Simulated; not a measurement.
# KCl: relaxation and properties, part 2 of 2

The task, for KCl: relax cell and atoms and fit an equation of state.

DFT PBE, scalar-relativistic, plane waves, PAW. The steps go on from the part before.

### Step 4. Relaxation repeated from the new cell

The input, input.yaml:

```yaml
crystal:
  lattice:
    - [3.834850685, 0.0, 0.0]
    - [0.0, 3.834850685, 0.0]
    - [0.0, 0.0, 3.834850685]
  atoms:
    - { symbol: K, position: [0.0, 0.0, 0.0] }
    - { symbol: Cl, position: [0.5, 0.5, 0.5] }
basis:
  ecutwfc: 420
kpoints:
  mp_grid: { grid: [6, 6, 6] }
hamiltonian:
  xc: pbe
scf:
  occupations: { method: gaussian, width: 0.02 }
output:
  forces: true
  stress: true
  eigenvalues: true
  write_density: true
  write_potential: true
  elf: true
  volumetric_format: npy
relax:
  adjacent_minimum: "off"
  f_tol: 0.005
  max_steps: 80
  cell: { stress_tol: 0.05 }
```

Launch:

```sh
$ dft run input.yaml --threads 1 --pin off --max-ram 2560MiB --backend cpu --events-out ev --progress --plain --runs-dir out
```

Log, cut to the lines that bear on the results:

```text
Warning: RAYON_NUM_THREADS=1 ignored (pool sized by the plan → 1); use --threads N
[...]
Pseudopotentials: kind: paw
Pseudopotential: K, paw, valence charge 9, recommended cutoff 420 eV (normal), K.paw
Pseudopotential: Cl, paw, valence charge 7, recommended cutoff 420 eV (normal), Cl.paw
Functional definition: PBE
[...]
Crystal: 2 atoms, lattice volume = 56.396 Å³
Basis set: ecut = 420 eV, 1141 PW (Γ), exchange–correlation on 54×54×54 points (8 copies of the dense FFT grid, shifted against one another)
Bands: 12, of which v1, the nominal top of the filled ones, is band 8 counted from 1 (7 counted from 0)
Symmetry: 48 space group operations
Space group: Pm-3m (ITA 221), of the structure as read, at distance tolerance 3.8e-5 Å
k-points: 20 of 216
[...]
SCF iter   1: F=—  HF=-2621.070113 eV  |F-HF|=—  |Δ(HF+E_count)|=         —  Δρ=3.74e-4  dr2=1.23e-4  ethr=1.77e-3  ⟨swp⟩=6.8  Hψ=1595  notcnv=0
[...]
--- Forces (eV/Å), atoms counted from 1 ---
  atom   1  K      0.00000000    -0.00000000    -0.00000000
  atom   2  Cl     0.00000000    -0.00000000     0.00000000
[...]
--- Stress (GPa, compression-positive) ---
        0.009789       0.000000       0.000000
        0.000000       0.009789       0.000000
        0.000000       0.000000       0.009789
  P = ⅓ Tr σ = 0.0098 GPa (0.098 kbar)
--- Band table (eV; the first three rows and the last of 20) ---
  k-point 0: bands = ["-25.8889", "-10.4106", "-9.2752", "-9.2752", "-9.2752", "1.9586", "1.9586", "1.9586", "6.9735", "8.7193", "8.7193", "12.7271"]
[...]
--- Relaxed structure (1 steps of the walk, 1 accepted, 1 SCFs on fresh bases) ---
  F+E_penalty+E_count = -2621.06992943 eV   max|allowed force component| = 4.628e-29 eV/Å   (the final SCF, on the basis selected at the relaxed cell)
  cell:  # Å, volume = 56.3956 Å³
    - [3.834850685, 0.0, 0.0]
    - [0.0, 3.834850685, 0.0]
    - [0.0, 0.0, 3.834850685]
  atoms:
    - { symbol: K, position: [0.0, 0.0, 0.0] }
    - { symbol: Cl, position: [0.49999999999999994, 0.49999999999999994, 0.49999999999999994] }
```

Run time: 1.1 s. Hardware: 1 thread of Intel Xeon 6975P-C (Granite Rapids), shared host; peak memory 0.36 GiB.

The steps of the relaxation:

```
step  E - E(step 1) (eV/cell)  largest force component (eV/Å)  pressure (GPa)  volume (Å³)
   1                   0.0000                          0.0000            0.01        56.40
   2                   0.0000                          0.0000            0.01        56.40
```

Step 1 is the start. Step 2 repeats the geometry before it on a plane-wave basis chosen anew for that cell, so its energy need not be comparable with the rows above.

|  | before | after | change |
| --- | --- | --- | --- |
| a (Å) | 3.835 | 3.835 | 0.0 % |
| b (Å) | 3.835 | 3.835 | 0.0 % |
| c (Å) | 3.835 | 3.835 | 0.0 % |
| volume (Å³/atom) | 28.20 | 28.20 | 0.0 % |
| shortest distance (Å) | 3.321 | 3.321 | 0.0 % |
| space group (0.01 Å) | Pm-3m | Pm-3m | same |

The run keeps the 48 symmetry operations of the start, so it could not have lowered the symmetry.

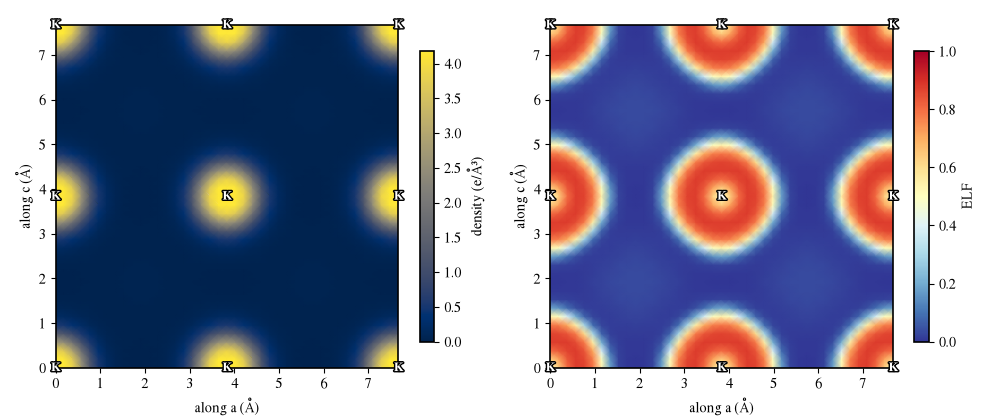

Density (left) and ELF (right) in a lattice plane of the grid's cell (edges 3.83 and 3.83 Å, at 0.000 of the third edge), which holds K. Only atoms in the plane are labelled. Both are smooth fields of the valence electrons: close to the nuclei they are not physical.

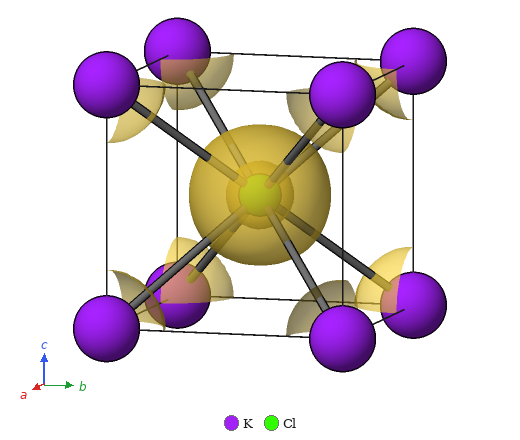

Surface of ELF = 0.81, drawn in one cell.

Outside the cores ELF peaks at 0.87 in the shell around Cl, 0.8 Å from Cl.

### Step 5. Point at V/V0 = 0.97

Edit input.yaml of step 4 so:

```diff
@@ -2,5 +2,5 @@
   lattice:
-    - [3.834850685, 0.0, 0.0]
-    - [0.0, 3.834850685, 0.0]
-    - [0.0, 0.0, 3.834850685]
+    - [3.796112171, 0.0, 0.0]
+    - [0.0, 3.796112171, 0.0]
+    - [0.0, 0.0, 3.796112171]
   atoms:
@@ -24,6 +24 @@
   volumetric_format: npy
-relax:
-  adjacent_minimum: "off"
-  f_tol: 0.005
-  max_steps: 80
-  cell: { stress_tol: 0.05 }
```

Launch:

```sh
$ dft run input.yaml --threads 1 --pin off --max-ram 2560MiB --backend cpu --events-out ev --progress --plain --runs-dir out
```

Log, cut to the lines that bear on the results:

```text
Warning: RAYON_NUM_THREADS=1 ignored (pool sized by the plan → 1); use --threads N
[...]
[... 4 set-up lines as earlier in the session ...]
[...]
Crystal: 2 atoms, lattice volume = 54.704 Å³
Basis set: ecut = 420 eV, 1045 PW (Γ), exchange–correlation on 54×54×54 points (8 copies of the dense FFT grid, shifted against one another)
Bands: 12, of which v1, the nominal top of the filled ones, is band 8 counted from 1 (7 counted from 0)
[... 2 set-up lines as earlier in the session ...]
k-points: 20 of 216
[...]
SCF iter   1: F=—  HF=-2621.066809 eV  |F-HF|=—  |Δ(HF+E_count)|=         —  Δρ=4.06e-4  dr2=1.44e-4  ethr=1.77e-3  ⟨swp⟩=6.8  Hψ=1585  notcnv=0
[...]
SCF iter   6: F=-2621.066676 eV  HF=-2621.066676 eV  |F-HF|=2.84e-9  |Δ(HF+E_count)|=   1.89e-8  Δρ=2.19e-6  dr2=3.84e-9  ethr=4.59e-10  ⟨swp⟩=5.5  Hψ=1257  notcnv=0
[...]
SCF converged after 6 iterations
Free energy (F): -2621.066676 eV
[...]
E sigma→0 (E₀):  -2621.066676 eV
Fermi energy:    4.876983 eV
[...]
--- Forces (eV/Å), atoms counted from 1 ---
  atom   1  K     -0.00000000    -0.00000000    -0.00000000
  atom   2  Cl     0.00000000    -0.00000000     0.00000000
[...]
--- Stress (GPa, compression-positive) ---
        0.623946       0.000000       0.000000
       -0.000000       0.623946       0.000000
        0.000000      -0.000000       0.623946
  P = ⅓ Tr σ = 0.6239 GPa (6.239 kbar)
--- Band table (eV; the first three rows and the last of 20) ---
  k-point 0: bands = ["-25.5921", "-10.2245", "-8.9723", "-8.9723", "-8.9723", "2.1968", "2.1968", "2.1968", "7.3480", "8.9370", "8.9370", "13.0522"]
[...]
```

It took 1.5 s on 1 thread of Intel Xeon 6975P-C (Granite Rapids), shared host; peak memory 0.35 GiB.

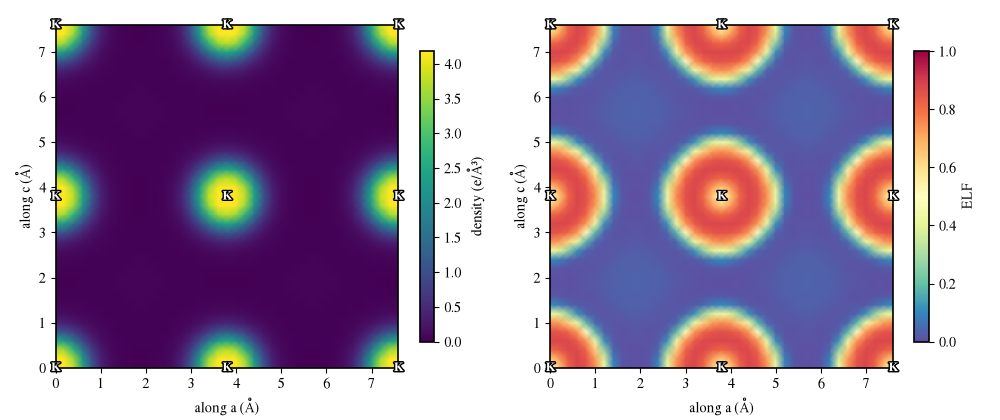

Density (left) and ELF (right) in a lattice plane of the grid's cell (edges 3.80 and 3.80 Å, at 0.000 of the third edge), which holds K. Only atoms in the plane are labelled. Both are smooth fields of the valence electrons: close to the nuclei they are not physical.

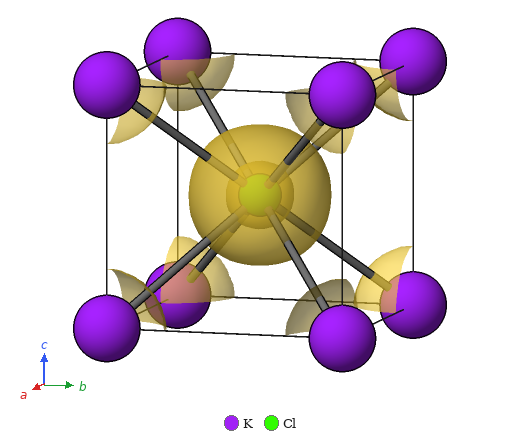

Surface of ELF = 0.81, drawn in one cell.

The highest ELF values outside the cores: 0.87 in the shell around Cl, 0.8 Å from Cl.

### Step 6. Volume × 1.03

The input, input.yaml:

```yaml
crystal:
  lattice:
    - [3.8728219731, 0.0, 0.0]
    - [0.0, 3.8728219731, 0.0]
    - [0.0, 0.0, 3.8728219731]
  atoms:
    - { symbol: K, position: [0.0, 0.0, 0.0] }
    - { symbol: Cl, position: [0.5, 0.5, 0.5] }
basis:
  ecutwfc: 420
kpoints:
  mp_grid: { grid: [6, 6, 6] }
hamiltonian:
  xc: pbe
scf:
  occupations: { method: gaussian, width: 0.02 }
output:
  forces: true
  stress: true
  eigenvalues: true
```

Launch:

```sh
$ dft run input.yaml --threads 1 --pin off --max-ram 2560MiB --backend cpu --events-out ev --progress --plain --runs-dir out
```

Log, cut to the lines that bear on the results:

```text
[...]
SCF converged after 6 iterations
Free energy (F): -2621.067227 eV
[...]
E sigma→0 (E₀):  -2621.067227 eV
Fermi energy:    4.279519 eV
[...]
--- Forces (eV/Å), atoms counted from 1 ---
  atom   1  K     -0.00000000    -0.00000000    -0.00000000
  atom   2  Cl     0.00000000    -0.00000000     0.00000000
[...]
--- Stress (GPa, compression-positive) ---
       -0.506364       0.000000       0.000000
        0.000000      -0.506364       0.000000
        0.000000       0.000000      -0.506364
  P = ⅓ Tr σ = -0.5064 GPa (-5.064 kbar)
--- Band table (eV; the first three rows and the last of 20) ---
  k-point 0: bands = ["-26.1712", "-10.5850", "-9.5628", "-9.5628", "-9.5628", "1.7367", "1.7367", "1.7367", "6.6249", "8.5124", "8.5124", "12.4183"]
[...]
```

It took 0.52 s on 1 thread of Intel Xeon 6975P-C (Granite Rapids), shared host; peak memory 0.34 GiB.

### Step 7. Volume × 0.94

Edit input.yaml of step 6 so:

```diff
@@ -2,5 +2,5 @@
   lattice:
-    - [3.8728219731, 0.0, 0.0]
-    - [0.0, 3.8728219731, 0.0]
-    - [0.0, 0.0, 3.8728219731]
+    - [3.75656646, 0.0, 0.0]
+    - [0.0, 3.75656646, 0.0]
+    - [0.0, 0.0, 3.75656646]
   atoms:
```

Launch:

```sh
$ dft run input.yaml --threads 1 --pin off --max-ram 2560MiB --backend cpu --events-out ev --progress --plain --runs-dir out
```

Log, cut to the lines that bear on the results:

```text
[...]
SCF converged after 6 iterations
Free energy (F): -2621.056343 eV
[...]
E sigma→0 (E₀):  -2621.056343 eV
Fermi energy:    5.209343 eV
[...]
--- Forces (eV/Å), atoms counted from 1 ---
  atom   1  K     -0.00000000     0.00000000     0.00000000
  atom   2  Cl     0.00000000    -0.00000000     0.00000000
[...]
--- Stress (GPa, compression-positive) ---
        1.354609       0.000000       0.000000
        0.000000       1.354609       0.000000
        0.000000       0.000000       1.354609
  P = ⅓ Tr σ = 1.3546 GPa (13.546 kbar)
--- Band table (eV; the first three rows and the last of 20) ---
  k-point 0: bands = ["-25.2794", "-10.0257", "-8.6527", "-8.6527", "-8.6527", "2.4526", "2.4526", "2.4526", "7.7511", "9.1664", "9.1664", "13.3949"]
[...]
```

It took 0.51 s on 1 thread of Intel Xeon 6975P-C (Granite Rapids), shared host; peak memory 0.34 GiB.

### Step 8. Point at V/V0 = 1.06

Edit input.yaml of step 7 so:

```diff
@@ -2,5 +2,5 @@
   lattice:
-    - [3.75656646, 0.0, 0.0]
-    - [0.0, 3.75656646, 0.0]
-    - [0.0, 0.0, 3.75656646]
+    - [3.9100629305, 0.0, 0.0]
+    - [0.0, 3.9100629305, 0.0]
+    - [0.0, 0.0, 3.9100629305]
   atoms:
```

Launch:

```sh
$ dft run input.yaml --threads 1 --pin off --max-ram 2560MiB --backend cpu --events-out ev --progress --plain --runs-dir out
```

Log, cut to the lines that bear on the results:

```text
Warning: RAYON_NUM_THREADS=1 ignored (pool sized by the plan → 1); use --threads N
[...]
[... 4 set-up lines as earlier in the session ...]
[...]
Crystal: 2 atoms, lattice volume = 59.779 Å³
Basis set: ecut = 420 eV, 1189 PW (Γ), exchange–correlation on 54×54×54 points (8 copies of the dense FFT grid, shifted against one another)
Bands: 12, of which v1, the nominal top of the filled ones, is band 8 counted from 1 (7 counted from 0)
[... 1 set-up line as earlier in the session ...]
Space group: Pm-3m (ITA 221), of the structure as read, at distance tolerance 3.9e-5 Å
k-points: 20 of 216
[...]
SCF iter   1: F=—  HF=-2621.059696 eV  |F-HF|=—  |Δ(HF+E_count)|=         —  Δρ=4.04e-4  dr2=1.40e-4  ethr=1.77e-3  ⟨swp⟩=7.0  Hψ=1599  notcnv=0
[...]
SCF iter   6: F=-2621.059521 eV  HF=-2621.059521 eV  |F-HF|=3.97e-10  |Δ(HF+E_count)|=   1.79e-9  Δρ=7.90e-7  dr2=5.11e-10  ethr=2.47e-11  ⟨swp⟩=2.0  Hψ=758  notcnv=0
[...]
SCF converged after 6 iterations
Free energy (F): -2621.059521 eV
[...]
E sigma→0 (E₀):  -2621.059521 eV
Fermi energy:    4.010308 eV
[...]
--- Forces (eV/Å), atoms counted from 1 ---
  atom   1  K     -0.00000000     0.00000000    -0.00000000
  atom   2  Cl     0.00000000    -0.00000000    -0.00000000
[...]
--- Stress (GPa, compression-positive) ---
       -0.940390       0.000000       0.000000
        0.000000      -0.940390       0.000000
        0.000000       0.000000      -0.940390
  P = ⅓ Tr σ = -0.9404 GPa (-9.404 kbar)
--- Band table (eV; the first three rows and the last of 20) ---
  k-point 0: bands = ["-26.4399", "-10.7489", "-9.8362", "-9.8362", "-9.8362", "1.5293", "1.5293", "1.5293", "6.2997", "8.3153", "8.3153", "12.1243"]
[...]
```

It took 0.54 s on 1 thread of Intel Xeon 6975P-C (Granite Rapids), shared host; peak memory 0.34 GiB.

### Step 9. Volume × 0.91

Edit input.yaml of step 8 so:

```diff
@@ -2,5 +2,5 @@
   lattice:
-    - [3.9100629305, 0.0, 0.0]
-    - [0.0, 3.9100629305, 0.0]
-    - [0.0, 0.0, 3.9100629305]
+    - [3.7161701415, 0.0, 0.0]
+    - [0.0, 3.7161701415, 0.0]
+    - [0.0, 0.0, 3.7161701415]
   atoms:
```

Launch:

```sh
$ dft run input.yaml --threads 1 --pin off --max-ram 2560MiB --backend cpu --events-out ev --progress --plain --runs-dir out
```

Log, cut to the lines that bear on the results:

```text
[...]
SCF converged after 6 iterations
Free energy (F): -2621.037577 eV
[...]
E sigma→0 (E₀):  -2621.037577 eV
Fermi energy:    5.567402 eV
[...]
--- Forces (eV/Å), atoms counted from 1 ---
  atom   1  K     -0.00000000     0.00000000     0.00000000
  atom   2  Cl     0.00000000    -0.00000000    -0.00000000
[...]
--- Stress (GPa, compression-positive) ---
        2.225339       0.000000       0.000000
        0.000000       2.225339       0.000000
        0.000000       0.000000       2.225339
  P = ⅓ Tr σ = 2.2253 GPa (22.253 kbar)
--- Band table (eV; the first three rows and the last of 20) ---
  k-point 0: bands = ["-24.9496", "-9.8130", "-8.3150", "-8.3150", "-8.3150", "2.7280", "2.7280", "2.7280", "8.1862", "9.4085", "9.4085", "13.7568"]
[...]
```

Wall time 0.48 s (1 thread of Intel Xeon 6975P-C (Granite Rapids), shared host); peak memory 0.34 GiB.

### Step 10. Volume × 1.10

Edit input.yaml of step 9 so:

```diff
@@ -2,5 +2,5 @@
   lattice:
-    - [3.7161701415, 0.0, 0.0]
-    - [0.0, 3.7161701415, 0.0]
-    - [0.0, 0.0, 3.7161701415]
+    - [3.9586401079, 0.0, 0.0]
+    - [0.0, 3.9586401079, 0.0]
+    - [0.0, 0.0, 3.9586401079]
   atoms:
```

Launch:

```sh
$ dft run input.yaml --threads 1 --pin off --max-ram 2560MiB --backend cpu --events-out ev --progress --plain --runs-dir out
```

Log, cut to the lines that bear on the results:

```text
[...]
SCF converged after 6 iterations
Free energy (F): -2621.042824 eV
[...]
E sigma→0 (E₀):  -2621.042824 eV
Fermi energy:    3.678155 eV
[...]
--- Forces (eV/Å), atoms counted from 1 ---
  atom   1  K     -0.00000000     0.00000000     0.00000000
  atom   2  Cl     0.00000000     0.00000000    -0.00000000
[...]
--- Stress (GPa, compression-positive) ---
       -1.413263       0.000000       0.000000
        0.000000      -1.413263       0.000000
        0.000000       0.000000      -1.413263
  P = ⅓ Tr σ = -1.4133 GPa (-14.133 kbar)
--- Band table (eV; the first three rows and the last of 20) ---
  k-point 0: bands = ["-26.7789", "-10.9523", "-10.1806", "-10.1806", "-10.1806", "1.2734", "1.2734", "1.2734", "5.8989", "8.0667", "8.0667", "11.7536"]
[...]
```

Run time: 0.55 s. Hardware: 1 thread of Intel Xeon 6975P-C (Granite Rapids), shared host; peak memory 0.34 GiB.

### Step 11. Point at V/V0 = 0.88

Edit input.yaml of step 10 so:

```diff
@@ -2,5 +2,5 @@
   lattice:
-    - [3.9586401079, 0.0, 0.0]
-    - [0.0, 3.9586401079, 0.0]
-    - [0.0, 0.0, 3.9586401079]
+    - [3.6748759442, 0.0, 0.0]
+    - [0.0, 3.6748759442, 0.0]
+    - [0.0, 0.0, 3.6748759442]
   atoms:
```

Launch:

```sh
$ dft run input.yaml --threads 1 --pin off --max-ram 2560MiB --backend cpu --events-out ev --progress --plain --runs-dir out
```

Log, cut to the lines that bear on the results:

```text
Warning: RAYON_NUM_THREADS=1 ignored (pool sized by the plan → 1); use --threads N
[...]
[... 4 set-up lines as earlier in the session ...]
[...]
Crystal: 2 atoms, lattice volume = 49.628 Å³
Basis set: ecut = 420 eV, 949 PW (Γ), exchange–correlation on 50×50×50 points (8 copies of the dense FFT grid, shifted against one another)
Bands: 12, of which v1, the nominal top of the filled ones, is band 8 counted from 1 (7 counted from 0)
[... 1 set-up line as earlier in the session ...]
Space group: Pm-3m (ITA 221), of the structure as read, at distance tolerance 3.7e-5 Å
k-points: 20 of 216
[...]
SCF iter   1: F=—  HF=-2621.009026 eV  |F-HF|=—  |Δ(HF+E_count)|=         —  Δρ=2.81e-4  dr2=6.18e-5  ethr=1.77e-3  ⟨swp⟩=6.2  Hψ=1556  notcnv=0
[...]
SCF iter   6: F=-2621.008752 eV  HF=-2621.008752 eV  |F-HF|=2.61e-8  |Δ(HF+E_count)|=   5.76e-8  Δρ=7.34e-6  dr2=3.38e-8  ethr=6.25e-10  ⟨swp⟩=2.8  Hψ=789  notcnv=0
[...]
SCF converged after 6 iterations
Free energy (F): -2621.008752 eV
[...]
E sigma→0 (E₀):  -2621.008752 eV
Fermi energy:    5.954012 eV
[...]
--- Forces (eV/Å), atoms counted from 1 ---
  atom   1  K     -0.00000000     0.00000000    -0.00000000
  atom   2  Cl     0.00000000     0.00000000     0.00000000
[...]
--- Stress (GPa, compression-positive) ---
        3.264345       0.000000       0.000000
        0.000000       3.264345       0.000000
        0.000000       0.000000       3.264345
  P = ⅓ Tr σ = 3.2643 GPa (32.643 kbar)
--- Band table (eV; the first three rows and the last of 20) ---
  k-point 0: bands = ["-24.6012", "-9.5847", "-7.9574", "-7.9574", "-7.9574", "3.0253", "3.0253", "3.0253", "8.6568", "9.6645", "9.6645", "14.1399"]
[...]
```

It took 0.48 s on 1 thread of Intel Xeon 6975P-C (Granite Rapids), shared host; peak memory 0.34 GiB.

### Step 12. Equation of state

| volume (Å³/atom) | energy above the lowest point (meV/atom) | pressure (GPa) | gap on the mesh (eV) |
| --- | --- | --- | --- |
| 24.814 | 30.6 | 3.26 | 5.41 |
| 25.660 | 16.2 | 2.23 | 5.24 |
| 26.506 | 6.8 | 1.35 | 5.08 |
| 27.352 | 1.6 | 0.62 | 4.94 |
| 28.198 | 0.0 | 0.01 | 4.81 |
| 29.044 | 1.4 | -0.51 | 4.69 |
| 29.890 | 5.2 | -0.94 | 4.58 |
| 31.018 | 13.6 | -1.41 | 4.44 |

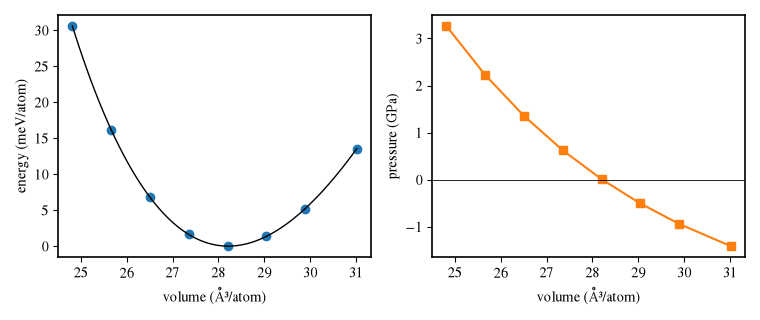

Energy with the third-order Birch-Murnaghan fit and pressure against volume.

### Step 13. Summary of results

This closing draws on all 2 parts. Changes of volume or cell count from the first structure of part 1.

| quantity | value |
| --- | --- |
| relaxed cell | a = 3.835 Å, b = 3.835 Å, c = 3.835 Å, α = 90.00°, β = 90.00°, γ = 90.00° |
| space group (0.01 Å) | Pm-3m (No. 221) |
| volume | 28.20 Å³/atom |
| formation energy (elements from runs with the same settings, not shown) | -1.92 eV/atom |
| equilibrium volume of the fit | 28.21 Å³/atom |
| bulk modulus | 19 GPa |
| its pressure derivative | 4.8 |

The cell grew by 17.5 % in volume on relaxing. The fit puts the minimum at 28.21 Å³/atom with B = 19 GPa and B' = 4.8. The gap on the mesh goes from 5.41 eV at the smallest volume to 4.44 eV at the largest.
